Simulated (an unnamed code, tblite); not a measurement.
**The cluster Nb2O2−: which spin state is lowest**

Is the doublet the ground state of the cluster Nb2O2−? Other spin states are computed and compared level by level.

Computed with the unnamed code, Gaussian basis. Level: as each input shows.

Levels to be run: quartet, relaxed (GFN1-xTB, GFN2-xTB, PBE0-D4/def2-TZVPD, PBE-D4/def2-TZVPD, r2SCAN-D4/def2-TZVPD, PBE-QIDH/def2-TZVPD, BHLYP-D4/def2-TZVPD, revPBE-D4/def2-TZVPD, LC-ωPBE/def2-TZVPD, B2PLYP/def2-TZVPD, PBE+5HF/def2-TZVPD, PBE+10HF/def2-TZVPD, PBE+15HF/def2-TZVPD, PBE+35HF/def2-TZVPD, PBE+50HF/def2-TZVPD, CCSD(T)/def2-SVPD, MP2/def2-TZVPD, RPA/def2-TZVPD); the doublet's energies come from earlier runs.

2 further runs of the same task are left out: 2 set aside as unsound or not needed. Runs told in other sessions of the task aren't counted.

## 1. The structure

The doublet was relaxed beforehand with r2SCAN-D4/def2-TZVPD. At that level it is the lowest of the isomers that a small search found.

4 atoms, charge -1, spin multiplicity 2.

Atoms are counted from 1 here; the program's logs count them from 0.

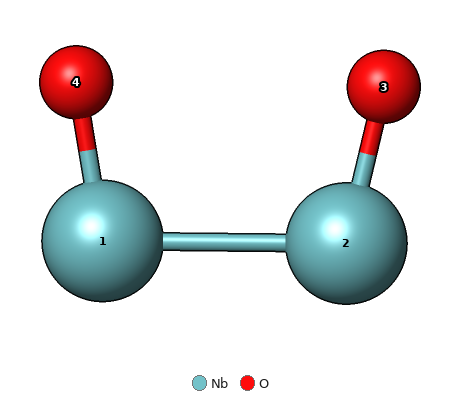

The structure; niobium teal, oxygen red; atoms are numbered from 1 in the order of the file.

Nb takes a core potential in the def2 sets. No spin-orbit coupling is included. The ion is computed in the gas phase, without counter-ions or solvent.

## 2. Relaxing the quartet

in.yaml reads:

```yaml
crystal:
  periodic: [false, false, false]
  atoms:
    - {symbol: Nb, position_ang: [-0.689744, -0.494376, 1.294982]}
    - {symbol: Nb, position_ang: [0.183285, -1.073842, -1.047692]}
    - {symbol: O, position_ang: [0.802223, 0.412054, -1.601053]}
    - {symbol: O, position_ang: [-0.295764, 1.156164, 1.353763]}
basis:
  gaussian: {orbitals: def2-TZVPD}
total_charge: -1
magnetization: {spin_polarized: true, initial_magnetization: 3}
hamiltonian: {xc: r2scan, dispersion: d4}
scf: {lower_state_search: "off"}
output: {orbitals: {seedname: orbitals}}
relax: {f_tol: 0.02, max_steps: 100}
```

Command:

```sh
$ dft run in.yaml --threads 4 --pin off --events-out ev --progress --plain --max-ram 3916MiB
```

The log of the run (excerpt; [...] marks lines left out):

```text
Functional definition: r2SCAN
  name "r2SCAN"
  cite "Furness, Kaplan, Ning, Perdew & Sun, J. Phys. Chem. Lett. 11, 8208 (2020) doi:10.1021/acs.jpclett.0c02405"
  cite "Furness, Kaplan, Ning, Perdew & Sun, J. Phys. Chem. Lett. 11, 9248 (2020) doi:10.1021/acs.jpclett.0c03077"
  parent r2scan
[...]
1004 factors; their error is unknown
[...]
mean field -7197.08242719 eV, -264.4879008417 hartree, gradient 7.7e-6 eV, S^2 3.888125; 0 other end points of the search recorded, 0 dependent functions left out
[...]
reference -7197.08246353 eV, -264.4879021769 hartree; 23, 20 occupied and 137, 140 virtual orbitals, 1004 factors
relax step   1: F+E_penalty+E_count = -7197.11584304 eV  Δ(F+E_penalty+E_count) = +0.000e0 eV  max|allowed force component| = 5.574e-1 eV/Å  Δτ_max = 0.0000 Å  (168 SCF iters, accepted)
[...]
relax step   8: F+E_penalty+E_count = -7197.27355355 eV  Δ(F+E_penalty+E_count) = -1.187e-3 eV  max|allowed force component| = 6.914e-2 eV/Å  Δτ_max = 0.0488 Å  (58 SCF iters, accepted)
[...]
relax step  15: F+E_penalty+E_count = -7197.40063270 eV  Δ(F+E_penalty+E_count) = -2.453e-2 eV  max|allowed force component| = 3.353e-1 eV/Å  Δτ_max = 0.0977 Å  (54 SCF iters, accepted)
[...]
relax step  22: F+E_penalty+E_count = -7197.70582841 eV  Δ(F+E_penalty+E_count) = -2.711e-3 eV  max|allowed force component| = 2.550e-2 eV/Å  Δτ_max = 0.0479 Å  (54 SCF iters, accepted)
[...]
relax step  27: F+E_penalty+E_count = -7197.70614066 eV  Δ(F+E_penalty+E_count) = +9.378e-5 eV  max|allowed force component| = 3.487e-2 eV/Å  Δτ_max = 0.0117 Å  (47 SCF iters, rejected (line search))
[...]
relax step  28: F+E_penalty+E_count = -7197.70618891 eV  Δ(F+E_penalty+E_count) = +4.553e-5 eV  max|allowed force component| = 7.200e-3 eV/Å  Δτ_max = 0.0057 Å  (47 SCF iters, accepted)
Total energy: -7197.70622589 eV, -264.5108250211 hartree
Atom 0 at    -0.998823     0.276746     0.799152 Å, force     0.006028     0.006756     0.003842 eV/Å
Atom 1 at     0.982117    -0.273427    -0.790727 Å, force     0.000719     0.007200    -0.000382 eV/Å
Atom 2 at     0.209140    -0.382902    -2.327547 Å, force    -0.001635    -0.007103    -0.000642 eV/Å
Atom 3 at    -0.192434     0.379583     2.319122 Å, force    -0.005113    -0.006854    -0.002818 eV/Å
Dipole moment:    -0.005167     0.001917     0.008475 e Å
Checks for a lower state left out: stability, starts, cluster_reference, orbital_swaps, neighbouring_geometries, increment
```

It took 3.1 min on 4 threads of Arm Neoverse V2, shared host.

Step by step: (the energy doesn't fall at every step)

```tsv
step	energy from step 1 (eV)	largest force component (eV/Å)
1	0.0000	0.5574
2	-0.1013	1.2962
3	-0.1088	0.6712
4	-0.0888	1.0211
5	-0.1506	0.2959
6	-0.1450	0.1530
7	-0.1565	0.0754
8	-0.1577	0.0691
9	-0.1624	0.1004
10	-0.1657	0.6281
11	-0.2101	0.3269
12	-0.2280	0.3891
13	-0.1825	1.6100
14	-0.2603	0.2411
15	-0.2848	0.3353
16	-0.3319	0.2988
17	-0.3874	1.0703
18	-0.4448	1.8808
19	-0.3164	2.4839
20	-0.5627	0.1696
21	-0.5873	0.1570
22	-0.5900	0.0255
23	-0.5900	0.0277
24	-0.5903	0.0154
25	-0.5898	0.0765
26	-0.5904	0.0200
27	-0.5903	0.0349
28	-0.5903	0.0072
```

The force was under the threshold of 0.02 eV/Å already at step 24, but the program went on to step 28.

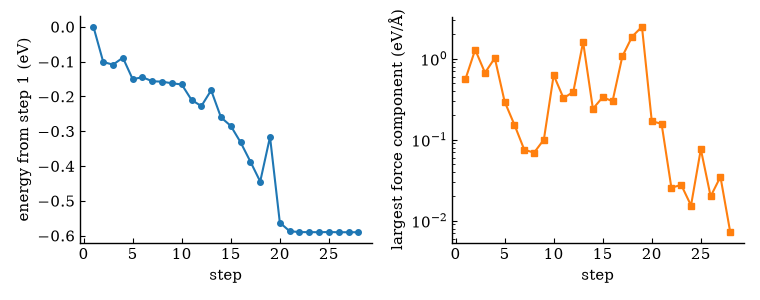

Energy and largest force along the relaxation.

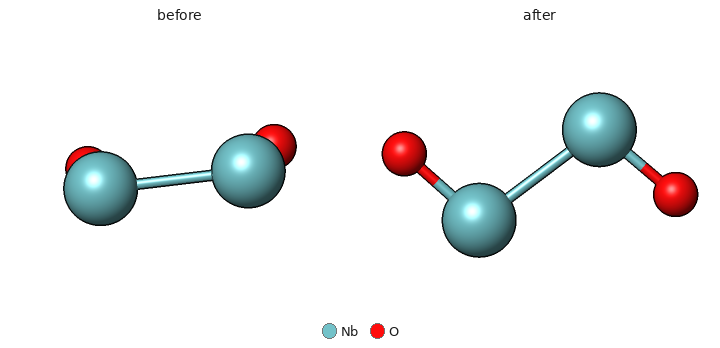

The geometry before (left) and after (right).

Close pairs (by a distance rule), those that changed most:

```tsv
bond	before (Å)	after (Å)	change (Å)
Nb1–Nb2	2.566	2.599	+0.033
Nb1–O4	1.698	1.724	+0.026
Nb2–O3	1.702	1.724	+0.022
```

## 3. Quartet, first pass, PBE0-D4/def2-SVP

start.molden holds the orbitals of an earlier run on this state, given as this run's starting guess.

in.yaml reads:

```yaml
crystal:
  periodic: [false, false, false]
  atoms:
    - {symbol: Nb, position_ang: [-0.998823, 0.276746, 0.799152]}
    - {symbol: Nb, position_ang: [0.982117, -0.273427, -0.790727]}
    - {symbol: O, position_ang: [0.209140, -0.382902, -2.327547]}
    - {symbol: O, position_ang: [-0.192434, 0.379583, 2.319122]}
basis:
  gaussian: {orbitals: def2-SVP, initial_orbitals: start.molden}
total_charge: -1
magnetization: {spin_polarized: true, initial_magnetization: 3}
hamiltonian: {xc: pbe0, dispersion: d4}
output: {orbitals: {seedname: orbitals}}
```

Same command.

The log of the run (excerpt; [...] marks lines left out):

```text
Functional definition: PBE0
  name "PBE0"
  cite "Adamo & Barone, J. Chem. Phys. 110, 6158 (1999) doi:10.1063/1.478522"
  cite "Perdew, Burke & Ernzerhof, Phys. Rev. Lett. 77, 3865 (1996) doi:10.1103/PhysRevLett.77.3865"
  parent pbe
[...]
906 factors; integrals over basis functions are off by at most 9.9e-4 eV
[...]
mean field -7186.69520419 eV, -264.1061774370 hartree, gradient 9.7e-6 eV, S^2 3.798130; 7 other end points of the search recorded, 0 dependent functions left out
reference -7186.69523597 eV, -264.1061786049 hartree; 23, 20 occupied and 67, 70 virtual orbitals, 906 factors
Total energy: -7186.83126098 eV, -264.1111774316 hartree
```

Run time: 8 s. Hardware: 4 threads of Arm Neoverse V2, shared host.

HOMO -0.14 eV, LUMO 2.07 eV (over both spins); ⟨S²⟩ 3.798 (pure: 3.75).

## 4. Quartet, GFN1-xTB

Tight binding, by tblite at 300 K electronic temperature and without a spin-polarisation term:

```python
tblite.interface.Calculator('GFN1-xTB', numbers, positions, charge=-1, uhf=3).singlepoint()
```

Energy -368.8085 eV.

## 5. Quartet, GFN2-xTB

Tight binding, by tblite at 300 K electronic temperature and without a spin-polarisation term:

```python
tblite.interface.Calculator('GFN2-xTB', numbers, positions, charge=-1, uhf=3).singlepoint()
```

Energy -328.5915 eV.

## 6. Quartet, PBE0-D4/def2-TZVPD

in.yaml, as its differences from that of step 3:

```diff
@@ -8,3 +8,3 @@
 basis:
-  gaussian: {orbitals: def2-SVP, initial_orbitals: start.molden}
+  gaussian: {orbitals: def2-TZVPD, initial_orbitals: start.molden}
 total_charge: -1
@@ -12,2 +12,3 @@
 hamiltonian: {xc: pbe0, dispersion: d4}
+scf: {omitted_lower_state_checks: [starts]}
 output: {orbitals: {seedname: orbitals}}
```

Launched as before.

The log of the run:

```text
Functional definition: PBE0
  name "PBE0"
  cite "Adamo & Barone, J. Chem. Phys. 110, 6158 (1999) doi:10.1063/1.478522"
  cite "Perdew, Burke & Ernzerhof, Phys. Rev. Lett. 77, 3865 (1996) doi:10.1103/PhysRevLett.77.3865"
  parent pbe
  parameter a = 0.25
  parameter kappa = 0.804
  parameter beta = 0.06672455060314922
  exchange = (1 - a)*pbe_x(kappa = kappa, mu = beta*pi^2/3) + a*exact_x
  correlation = pbe_c(beta = beta)
these checks for a lower state are left out or cut short: starts
1110 factors; their error is unknown
mean field evaluation 1: about -7190.3255 eV, gradient 9.1e1 eV
mean field evaluation 2: about -7192.3786 eV, gradient 2.3e0 eV
mean field evaluation 4: about -7192.4963 eV, gradient 1.3e-1 eV
mean field evaluation 8: about -7192.4964 eV, gradient 1.6e-5 eV
mean field -7192.49642321 eV, -264.3193683039 hartree, gradient 7.1e-6 eV, S^2 3.799531; 0 other end points of the search recorded, 0 dependent functions left out
reference -7192.49645739 eV, -264.3193695599 hartree; 23, 20 occupied and 137, 140 virtual orbitals, 1110 factors
Total energy: -7192.63248239 eV, -264.3243683866 hartree
Checks for a lower state left out: starts
```

It took 10 s on 4 threads of Arm Neoverse V2, shared host; peak memory 0.62 GiB.

From the report: HOMO -0.21 eV, LUMO 2.00 eV (over both spins); ⟨S²⟩ 3.800 (pure: 3.75).

## 7. Quartet, PBE-D4/def2-TZVPD

in.yaml, as its differences from that of step 6:

```diff
@@ -11,3 +11,3 @@
 magnetization: {spin_polarized: true, initial_magnetization: 3}
-hamiltonian: {xc: pbe0, dispersion: d4}
+hamiltonian: {xc: pbe, dispersion: d4}
 scf: {omitted_lower_state_checks: [starts]}
```

The command is unchanged.

The log of the run:

```text
Functional definition: PBE
  name "PBE"
  cite "Perdew, Burke & Ernzerhof, Phys. Rev. Lett. 77, 3865 (1996) doi:10.1103/PhysRevLett.77.3865"
  parent pbe
  parameter kappa = 0.804
  parameter beta = 0.06672455060314922
  exchange = pbe_x(kappa = kappa, mu = beta*pi^2/3)
  correlation = pbe_c(beta = beta)
these checks for a lower state are left out or cut short: starts
1004 factors; their error is unknown
mean field evaluation 1: about -7195.4653 eV, gradient 6.1e0 eV
mean field evaluation 2: about -7195.6507 eV, gradient 2.5e-1 eV
mean field evaluation 4: about -7195.6509 eV, gradient 5.8e-2 eV
mean field evaluation 8: about -7195.6509 eV, gradient 2.4e-5 eV
mean field evaluation 16: about -7195.6509 eV, gradient 2.5e-6 eV
mean field -7195.65094897 eV, -264.4352949874 hartree, gradient 2.5e-6 eV, S^2 3.766126; 0 other end points of the search recorded, 0 dependent functions left out
reference -7195.65099331 eV, -264.4352966168 hartree; 23, 20 occupied and 137, 140 virtual orbitals, 1004 factors
Total energy: -7195.81030822 eV, -264.4411513316 hartree
Checks for a lower state left out: starts
```

It took 3.9 s on 4 threads of Arm Neoverse V2, shared host.

HOMO 0.99 eV, LUMO 1.20 eV (over both spins); ⟨S²⟩ 3.766 (pure: 3.75). Doubts: highest occupied level lies above zero.

## 8. Quartet, r2SCAN-D4/def2-TZVPD

in.yaml, as its differences from that of step 7:

```diff
@@ -11,3 +11,3 @@
 magnetization: {spin_polarized: true, initial_magnetization: 3}
-hamiltonian: {xc: pbe, dispersion: d4}
+hamiltonian: {xc: r2scan, dispersion: d4}
 scf: {omitted_lower_state_checks: [starts]}
```

Same command.

The log of the run (excerpt; [...] marks lines left out):

```text
Functional definition: r2SCAN
  name "r2SCAN"
  cite "Furness, Kaplan, Ning, Perdew & Sun, J. Phys. Chem. Lett. 11, 8208 (2020) doi:10.1021/acs.jpclett.0c02405"
  cite "Furness, Kaplan, Ning, Perdew & Sun, J. Phys. Chem. Lett. 11, 9248 (2020) doi:10.1021/acs.jpclett.0c03077"
  parent r2scan
[...]
1004 factors; their error is unknown
[...]
mean field -7197.67441712 eV, -264.5096560702 hartree, gradient 2.4e-6 eV, S^2 3.805574; 0 other end points of the search recorded, 0 dependent functions left out
reference -7197.67445394 eV, -264.5096574233 hartree; 23, 20 occupied and 137, 140 virtual orbitals, 1004 factors
Total energy: -7197.70626074 eV, -264.5108263018 hartree
Checks for a lower state left out: starts
```

Wall time 20 s (4 threads of Arm Neoverse V2, shared host).

From the report: HOMO 0.67 eV, LUMO 1.52 eV (over both spins); ⟨S²⟩ 3.806 (pure: 3.75). Doubts: highest occupied level lies above zero.

## 9. Quartet, PBE-QIDH/def2-TZVPD

in.yaml, as its differences from that of step 8:

```diff
@@ -11,4 +11,3 @@
 magnetization: {spin_polarized: true, initial_magnetization: 3}
-hamiltonian: {xc: r2scan, dispersion: d4}
+hamiltonian: {xc: {name: PBE-QIDH}}
 scf: {omitted_lower_state_checks: [starts]}
-output: {orbitals: {seedname: orbitals}}
```

Same command.

The log of the run (excerpt; [...] marks lines left out):

```text
Functional definition: PBE-QIDH
  name "PBE-QIDH"
  cite "Brémond, Sancho-García, Pérez-Jiménez & Adamo, J. Chem. Phys. 141, 031101 (2014) doi:10.1063/1.4890314"
  cite "Perdew, Burke & Ernzerhof, Phys. Rev. Lett. 77, 3865 (1996) doi:10.1103/PhysRevLett.77.3865"
[...]
1216 factors; integrals over basis functions are off by at most 1.1e-3 eV
[...]
mean field -7174.02776849 eV, -263.6406577614 hartree, gradient 2.2e-6 eV, S^2 4.521321; 0 other end points of the search recorded, 0 dependent functions left out
2 core orbitals not correlated: weight in the atoms' cores, before any rotation towards them, 1.000 or more for the frozen orbitals, at most 0.000 for the correlated occupied ones
reference -7174.02778296 eV, -263.6406582931 hartree; 21, 18 occupied and 137, 140 virtual orbitals, 1216 factors
second order -39.07640020 eV of doubles, -0.00000000 eV of singles
Total energy: -7187.05324969 eV, -264.1193353665 hartree
Checks for a lower state left out: starts
```

It took 11 s on 4 threads of Arm Neoverse V2, shared host.

Report: ⟨S²⟩ 4.521 (pure: 3.75). Doubts: spin contamination.

## 10. Quartet, BHLYP-D4/def2-TZVPD

in.yaml, as its differences from that of step 9:

```diff
@@ -11,3 +11,4 @@
 magnetization: {spin_polarized: true, initial_magnetization: 3}
-hamiltonian: {xc: {name: PBE-QIDH}}
+hamiltonian: {xc: {name: BHLYP}, dispersion: d4}
 scf: {omitted_lower_state_checks: [starts]}
+output: {orbitals: {seedname: orbitals}}
```

The command is unchanged.

The log of the run:

```text
Functional definition: BHLYP
  name "BHLYP"
  cite "Becke, J. Chem. Phys. 98, 1372 (1993) doi:10.1063/1.464304"
  cite "Becke, Phys. Rev. A 38, 3098 (1988) doi:10.1103/PhysRevA.38.3098"
  cite "Lee, Yang & Parr, Phys. Rev. B 37, 785 (1988) doi:10.1103/PhysRevB.37.785"
  parameter a = 0.5
  exchange = (1 - a)*b88_x + a*exact_x
  correlation = lyp_c
these checks for a lower state are left out or cut short: starts
1294 factors; their error is unknown
mean field evaluation 1: about -7188.4446 eV, gradient 5.1e0 eV
mean field evaluation 2: about -7188.6023 eV, gradient 2.7e-1 eV
mean field evaluation 4: about -7188.6639 eV, gradient 8.9e-2 eV
mean field evaluation 8: about -7188.7780 eV, gradient 2.4e-5 eV
mean field -7188.77803801 eV, -264.1827201680 hartree, gradient 9.5e-6 eV, S^2 4.183527; 0 other end points of the search recorded, 0 dependent functions left out
reference -7188.77818176 eV, -264.1827254507 hartree; 23, 20 occupied and 137, 140 virtual orbitals, 1294 factors
Total energy: -7189.05731614 eV, -264.1929834500 hartree
Checks for a lower state left out: starts
```

Run time: 13 s. Hardware: 4 threads of Arm Neoverse V2, shared host; peak memory 0.66 GiB.

Report: HOMO -0.64 eV, LUMO 2.37 eV (over both spins); ⟨S²⟩ 4.184 (pure: 3.75). Doubts: spin contamination.

## 11. Quartet, revPBE-D4/def2-TZVPD

in.yaml, as its differences from that of step 10:

```diff
@@ -11,3 +11,3 @@
 magnetization: {spin_polarized: true, initial_magnetization: 3}
-hamiltonian: {xc: {name: BHLYP}, dispersion: d4}
+hamiltonian: {xc: {name: revPBE}, dispersion: d4}
 scf: {omitted_lower_state_checks: [starts]}
```

Same command.

The log of the run:

```text
Functional definition: revPBE
  name "revPBE"
  cite "Zhang & Yang, Phys. Rev. Lett. 80, 890 (1998) doi:10.1103/PhysRevLett.80.890"
  cite "Perdew, Burke & Ernzerhof, Phys. Rev. Lett. 77, 3865 (1996) doi:10.1103/PhysRevLett.77.3865"
  parameter kappa = 1.245
  parameter beta = 0.06672455060314922
  exchange = pbe_x(kappa = kappa, mu = beta*pi^2/3)
  correlation = pbe_c(beta = beta)
these checks for a lower state are left out or cut short: starts
1004 factors; their error is unknown
mean field evaluation 1: about -7199.8195 eV, gradient 6.7e0 eV
mean field evaluation 2: about -7199.9882 eV, gradient 2.6e-1 eV
mean field evaluation 4: about -7199.9880 eV, gradient 5.6e-2 eV
mean field evaluation 8: about -7199.9880 eV, gradient 2.3e-5 eV
mean field evaluation 16: about -7199.9880 eV, gradient 4.0e-6 eV
mean field -7199.98800972 eV, -264.5946790300 hartree, gradient 4.0e-6 eV, S^2 3.770777; 0 other end points of the search recorded, 0 dependent functions left out
reference -7199.98806448 eV, -264.5946810424 hartree; 23, 20 occupied and 137, 140 virtual orbitals, 1004 factors
Total energy: -7200.33399995 eV, -264.6073939367 hartree
Checks for a lower state left out: starts
```

It took 5 s on 4 threads of Arm Neoverse V2, shared host.

From the report: HOMO 1.03 eV, LUMO 1.35 eV (over both spins); ⟨S²⟩ 3.771 (pure: 3.75). Doubts: highest occupied level lies above zero.

## 12. Quartet, LC-ωPBE/def2-TZVPD

in.yaml, as its differences from that of step 11:

```diff
@@ -11,3 +11,3 @@
 magnetization: {spin_polarized: true, initial_magnetization: 3}
-hamiltonian: {xc: {name: revPBE}, dispersion: d4}
+hamiltonian: {xc: {name: LC-wPBE}}
 scf: {omitted_lower_state_checks: [starts]}
```

Same command.

The log of the run (excerpt; [...] marks lines left out):

```text
Functional definition: LC-wPBE
  name "LC-wPBE"
  cite "Vydrov & Scuseria, J. Chem. Phys. 125, 234109 (2006) doi:10.1063/1.2409292"
  cite "Heyd & Scuseria, J. Chem. Phys. 120, 7274 (2004) doi:10.1063/1.1668634"
  cite "Ernzerhof & Perdew, J. Chem. Phys. 109, 3313 (1998) doi:10.1063/1.476928"
  cite "Perdew, Burke & Ernzerhof, Phys. Rev. Lett. 77, 3865 (1996) doi:10.1103/PhysRevLett.77.3865"
  parent pbe
[...]
1004 factors; their error is unknown
344 factors; integrals over basis functions are off by at most 4.5e-5 eV
[...]
mean field -7194.35198906 eV, -264.3875590910 hartree, gradient 9.7e-6 eV, S^2 4.295923; 0 other end points of the search recorded, 0 dependent functions left out
reference -7194.35198907 eV, -264.3875590913 hartree; 23, 20 occupied and 137, 140 virtual orbitals, 1004 factors
Total energy: -7194.35198907 eV, -264.3875590913 hartree
Checks for a lower state left out: starts
```

Wall time 12 s (4 threads of Arm Neoverse V2, shared host).

Report: HOMO -2.03 eV, LUMO 3.63 eV (over both spins); ⟨S²⟩ 4.296 (pure: 3.75). Doubts: spin contamination.

## 13. Quartet, B2PLYP/def2-TZVPD

in.yaml, as its differences from that of step 12:

```diff
@@ -11,4 +11,3 @@
 magnetization: {spin_polarized: true, initial_magnetization: 3}
-hamiltonian: {xc: {name: LC-wPBE}}
+hamiltonian: {xc: {name: B2PLYP}}
 scf: {omitted_lower_state_checks: [starts]}
-output: {orbitals: {seedname: orbitals}}
```

Launched as before.

The log of the run (excerpt; [...] marks lines left out):

```text
Functional definition: B2PLYP
  name "B2PLYP"
  cite "Grimme, J. Chem. Phys. 124, 034108 (2006) doi:10.1063/1.2148954"
  cite "Becke, Phys. Rev. A 38, 3098 (1988) doi:10.1103/PhysRevA.38.3098"
  cite "Lee, Yang & Parr, Phys. Rev. B 37, 785 (1988) doi:10.1103/PhysRevB.37.785"
[...]
1216 factors; integrals over basis functions are off by at most 1.1e-3 eV
[...]
mean field -7177.88337352 eV, -263.7823486327 hartree, gradient 2.5e-6 eV, S^2 4.282127; 0 other end points of the search recorded, 0 dependent functions left out
2 core orbitals not correlated: weight in the atoms' cores, before any rotation towards them, 1.000 or more for the frozen orbitals, at most 0.000 for the correlated occupied ones
reference -7177.88350767 eV, -263.7823535628 hartree; 21, 18 occupied and 137, 140 virtual orbitals, 1216 factors
second order -43.64618488 eV of doubles, -0.00000000 eV of singles
Total energy: -7189.66797759 eV, -264.2154248445 hartree
Checks for a lower state left out: starts
```

Run time: 11 s. Hardware: 4 threads of Arm Neoverse V2, shared host.

⟨S²⟩ 4.282 (pure: 3.75). Doubts: spin contamination.

## 14. Quartet, PBE+5HF/def2-TZVPD

in.yaml, as its differences from that of step 13:

```diff
@@ -11,3 +11,4 @@
 magnetization: {spin_polarized: true, initial_magnetization: 3}
-hamiltonian: {xc: {name: B2PLYP}}
+hamiltonian: {xc: {text: "exchange = 0.95*pbe_x + 0.05*exact_x\ncorrelation = pbe_c"}}
 scf: {omitted_lower_state_checks: [starts]}
+output: {orbitals: {seedname: orbitals}}
```

The command is unchanged.

The log of the run:

```text
Functional definition: unnamed
  exchange = 0.95*pbe_x + 0.05*exact_x
  correlation = pbe_c
these checks for a lower state are left out or cut short: starts
1004 factors; their error is unknown
mean field evaluation 1: about -7194.8609 eV, gradient 4.9e0 eV
mean field evaluation 2: about -7194.9799 eV, gradient 1.8e-1 eV
mean field evaluation 4: about -7194.9890 eV, gradient 1.8e-2 eV
mean field evaluation 8: about -7194.9890 eV, gradient 1.4e-5 eV
mean field -7194.98902208 eV, -264.4109696228 hartree, gradient 4.6e-6 eV, S^2 3.770543; 0 other end points of the search recorded, 0 dependent functions left out
reference -7194.98906442 eV, -264.4109711787 hartree; 23, 20 occupied and 137, 140 virtual orbitals, 1004 factors
Total energy: -7194.98906442 eV, -264.4109711787 hartree
Checks for a lower state left out: starts
```

Wall time 4.9 s (4 threads of Arm Neoverse V2, shared host).

From the report: HOMO 0.76 eV, LUMO 1.40 eV (over both spins); ⟨S²⟩ 3.771 (pure: 3.75). Doubts: highest occupied level lies above zero.

[end of part 1 of 2]
